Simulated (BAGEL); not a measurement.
# BrCl (bromine chloride): HF/6-31G(d) (density fitting with qzvpp-jkfit, spherical functions)

What is the vertical electron affinity of BrCl (bromine chloride) at HF/6-31G* (density fitting with qzvpp-jkfit, spherical functions)? 

The results are computed with BAGEL 1.2.2.

8 further runs of the same task are left out: 3 that didn't finish, 5 set aside as unsound or not needed. Runs told in other sessions of the task aren't counted.

**What was measured.**

NIST CCCBDB quotes, for the gas: dipole moment 0.52 D.

The runs below are set against these values where they give the same quantity.

## 1. The structure to begin with

BrCl: 2 atoms, total charge 0, spin state singlet. SMILES: `ClBr`. The bond length is the measured one.

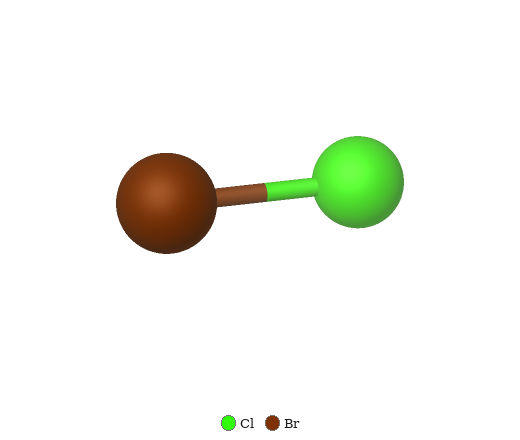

The structure, seen from a chosen angle (chlorine green, bromine brown).

## 2. The energy at HF/6-31G(d) (density fitting with qzvpp-jkfit, spherical functions)

job.json

```json
{ "bagel" : [

{
  "title" : "molecule",
  "basis" : "6-31gs.json",
  "df_basis" : "qzvpp-jkfit",
  "angstrom" : true,
  "geometry" : [
    { "atom" : "Cl", "xyz" : [    0.000000,    0.000000,    0.000000 ] },
    { "atom" : "Br", "xyz" : [    0.000000,    0.000000,    2.136065 ] }
  ]
},
{ "title" : "hf" },
{ "title" : "print", "file" : "orbitals.molden", "orbitals" : true }

]}
```

The basis set 6-31G* is read from a file made from the Basis Set Exchange's data (not shown).

Run with:

```
BAGEL_NUM_THREADS=1 BAGEL job.json > job.out
```

Standard output:

```text
* using 1 threads per process

  ===============================================================
  ===============================================================

  *** Geometry ***

  { "atom" : "Cl", "xyz" : [      0.000000,      0.000000,      0.000000 ] },
  { "atom" : "Br", "xyz" : [      0.000000,      0.000000,      4.036578 ] },

  Number of auxiliary basis functions:      394

  Since a DF basis is specified, we compute 2- and 3-index integrals:
    o Being stored without compression. Storage requirement is 0.008 GB

  Number of basis functions:       50
  Number of electrons      :       52

    * METHOD: MOLECULE                             0.12

  *** RHF ***

  === Nuclear Repulsion ===
   147.4020876465

      * DIIS with orbital gradients will be used.

  === RHF iteration (6-31gs.json) ===
      0      -3031.53983153          0.00598575           0.03
      1      -3031.54865188          0.00167916           0.03
      2      -3031.54941878          0.00046903           0.03
      3      -3031.54950018          0.00010541           0.03
      4      -3031.54950213          0.00002215           0.03
      5      -3031.54950227          0.00000277           0.02
      6      -3031.54950227          0.00000104           0.03
      7      -3031.54950227          0.00000045           0.03
      8      -3031.54950227          0.00000008           0.03
      9      -3031.54950227          0.00000002           0.03
     10      -3031.54950227          0.00000000           0.03
    * SCF iteration converged.

    * Permanent dipole moment:
           (   -0.000000,     0.000000,    -0.264951) a.u.

    * METHOD: HF                                   0.45

    * METHOD: PRINT                                0.00

  ===============================================================
```

Wall time 0.74 s (1 thread of Arm Neoverse V2, shared host).

## 3. The doublet anion, same level

input.json

```json
{ "bagel" : [

{
  "title" : "molecule",
  "basis" : "6-31gs.json",
  "df_basis" : "qzvpp-jkfit",
  "angstrom" : true,
  "geometry" : [
    { "atom" : "Cl", "xyz" : [    0.000000,    0.000000,    0.000000 ] },
    { "atom" : "Br", "xyz" : [    0.000000,    0.000000,    2.136065 ] }
  ]
},
{ "title" : "uhf", "charge" : -1, "nopen" : 1 },
{ "title" : "print", "file" : "orbitals.molden", "orbitals" : true }

]}
```

The basis set 6-31G* is read from a file made from the Basis Set Exchange's data (not shown).

Run with:

```
BAGEL_NUM_THREADS=1 BAGEL input.json > input.out
```

Standard output:

```text
* using 1 threads per process

  ===============================================================
  ===============================================================

  *** Geometry ***

  { "atom" : "Cl", "xyz" : [      0.000000,      0.000000,      0.000000 ] },
  { "atom" : "Br", "xyz" : [      0.000000,      0.000000,      4.036578 ] },

  Number of auxiliary basis functions:      394

  Since a DF basis is specified, we compute 2- and 3-index integrals:
    o Being stored without compression. Storage requirement is 0.008 GB

  Number of basis functions:       50
  Number of electrons      :       52

    * METHOD: MOLECULE                             0.12

  *** Open-shell HF ***

  === Nuclear Repulsion ===
   147.4020876465

      * DIIS with orbital gradients will be used.

  === UHF iteration (6-31gs.json) ===
      0      -3031.53131111          0.01289619           0.07
      1      -3031.56294534          0.00754785           0.07
      2      -3031.56584535          0.00369781           0.06
      3      -3031.56640350          0.00020919           0.07
      4      -3031.56643848          0.00006335           0.06
      5      -3031.56644193          0.00001840           0.06
      6      -3031.56644232          0.00000620           0.07
      7      -3031.56644241          0.00000264           0.06
      8      -3031.56644243          0.00000066           0.06
      9      -3031.56644243          0.00000031           0.07
     10      -3031.56644243          0.00000017           0.06
     11      -3031.56644243          0.00000006           0.07
     12      -3031.56644243          0.00000002           0.07
     13      -3031.56644243          0.00000001           0.06
    * SCF iteration converged.

    * S^2 (UHF) is 0.7589

    * Permanent dipole moment:
           (   -0.000000,     0.000000,    -0.514178) a.u.

    * METHOD: UHF                                  1.04

    * METHOD: PRINT                                0.00

  ===============================================================
```

Run time: 1.3 s. Hardware: 1 thread of Arm Neoverse V2, shared host.

## 4. What came out

Level: HF/6-31G* (density fitting with qzvpp-jkfit, spherical functions).

| quantity | value |
| --- | --- |
| singlet BrCl: total energy | -3031.54950 Eh |
| singlet BrCl: dipole moment | 0.67 D |
| singlet BrCl: HOMO energy | -11.55 eV |
| singlet BrCl: LUMO energy | 0.38 eV |
| singlet BrCl: HOMO–LUMO gap | 11.93 eV |
| doublet anion: total energy | -3031.56644 Eh |
| doublet anion: ⟨S²⟩ | 0.759 |
| vertical electron affinity (to the doublet anion) | 0.461 eV |

**Reading.** At fixed nuclei the extra electron is bound by 0.46 eV (44.5 kJ/mol). The basis has no diffuse functions, so the error can be as large as this value. At HF/6-31G*: The measured dipole moment is 0.52 D (NIST CCCBDB); the computed value is 0.15 D (30 %) too high.
